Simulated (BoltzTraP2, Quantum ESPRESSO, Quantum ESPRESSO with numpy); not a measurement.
# BN: electron mobility, acoustic against temperature, fitted and tested on a withheld row

System: BN, 1 B and 1 N in the cell, space group F-43m. Cell as run: a = 2.564, b = 2.564, c = 2.564 Å, angles 60.0, 60.0, 60.0°, 2 atoms. From the study “What limits the mobility in BN”.

Method: DFT LDA, scalar-relativistic, plane waves, PseudoDojo norm-conserving pseudopotentials (Quantum ESPRESSO 7.5). Settings shared by all rows: cutoff 84 Ry, fixed occupations. The relaxation-time mobilities include in-scattering, computed again from the inputs after a first pass without it. The continuum model cannot tell whether a carrier traps itself on a few atoms, as holes do in many halides and oxides. Two models stand side by side: the polaron model dresses the carrier and counts polar modes alone, while the relaxation-time model keeps the bare mass and adds acoustic and impurity scattering, so their mobilities need not agree. Hellwarth's formula also reads low where kT is well under the phonon energy, by about 3kT/2ħω. These are closed-form models on parabolic, isotropic bands, good for trends.

Models at n = N_ionised = 1e16 cm^-3; no intervalley or optical deformation scattering.

The table, with one value held back:

```tsv
temperature (K)	electron mobility, acoustic (cm²/Vs)
100	20800
150	11300
200	7360
300	4010
400	2600
500	?
700	1120
```

**Question.** Choose a law, fit it, and give the withheld electron mobility, acoustic (temperature = 500 K).

**Law.** Phonon-limited mobilities often follow a power of the temperature over a limited range, a straight line of ln μ against ln T. Only rows from 200 K up are used. In symbols, ln μ = c0 + c1 ln T, with electron mobility, acoustic in cm²/Vs.

**Fit.** Least squares on 4 rows: the means are 5.88617 for ln T and 8.02117 for ln μ; the sums about the means are Sxx = 0.832076 and Sxy = -1.25069. So c1 = Sxy/Sxx = -1.5031 and c0 = 8.02117 − c1 × 5.88617 = 16.869.

```tsv
temperature (K)	ln T	ln μ	computed	fit	computed − fit
200	5.2983	8.9038	7360	7369.6	-9.6
300	5.7038	8.2965	4010	4006.3	3.7
400	5.9915	7.8633	2600	2599.8	0.2
700	6.5511	7.0211	1120	1121.1	-1.1
```

The exponent is c1 = -1.5, so μ goes as T^-1.5 over this range. This recovers the T^(−3/2) law that the deformation-potential formula has built in.

**Prediction.** At temperature = 500 K, ln T = 6.2146, the fit gives ln μ = 7.5278, so the law predicts 1859.1 cm²/Vs. The computed value is 1860 cm²/Vs, 0.9 above the prediction (under 0.1 % of it). The row lies between fitted rows, so this is an interpolation.

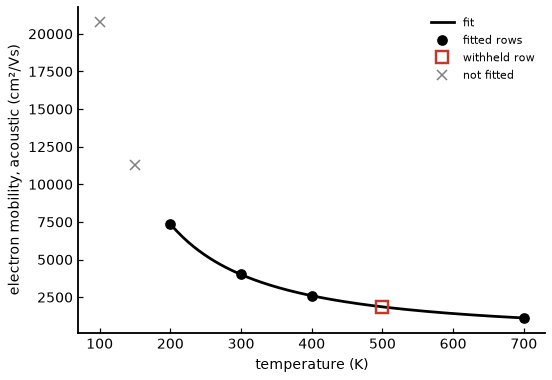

The rows, the fitted law and the withheld row.

Measured cost of this study's runs, whether or not they are used above (LDA, BN, 2 atoms), on shared hosts:

| program | run | k-mesh | cutoff | dense mesh | hardware | runs | wall time |
| --- | --- | --- | --- | --- | --- | --- | --- |
| Quantum ESPRESSO's pw.x | SCF | 8×8×8 | 84 Ry | – | 8 MPI ranks of Arm Neoverse V2 | 5 | 1.1 to 1.9 s each |
| Quantum ESPRESSO's pw.x | SCF | 12×12×12 | 84 Ry | – | 8 MPI ranks of Arm Neoverse V2 | 1 | 2.2 s |
| Quantum ESPRESSO's pw.x | states at fixed density | 24×24×24 | 84 Ry | 24×24×24 | 8 MPI ranks of Arm Neoverse V2 | 1 | 5.2 s |
| Quantum ESPRESSO's pw.x | bands at fixed density | – | 84 Ry | – | 8 MPI ranks of Arm Neoverse V2 | 7 | 0.84 to 2.2 s each |
| BoltzTraP2 | BoltzTraP2 interpolation and integration | – | – | 24×24×24 | 8 threads of Arm Neoverse V2 | 1 | 9.4 s |
| Quantum ESPRESSO's pw.x | relaxation of atoms | 8×8×8 | 84 Ry | – | 8 MPI ranks of Arm Neoverse V2 | 2 | 2.6 to 2.8 s each |
| Quantum ESPRESSO's ph.x | phonons by linear response | 12×12×12 | 84 Ry | – | 8 MPI ranks of Arm Neoverse V2 | 1 | 12 s |
| Quantum ESPRESSO's dynmat.x | zone-centre modes, IR and Raman | 12×12×12 | 84 Ry | – | 1 thread of Arm Neoverse V2 | 2 | 0.47 s each |

Each time is that of one step. Some steps read the files of earlier runs, which need not all be listed here.

[Launcher and loader lines and one remark on files are left out of these logs.]

[Logs are printed without paths, hosts, clocks, repeated set-up lines and the standing remarks that a program may print on its own settings, such as how far it seeks lower states.]

[Hosts, paths, dates, database ids (printed as entryN), source tags and the programs' standing remarks are cut or masked in the printed files.]
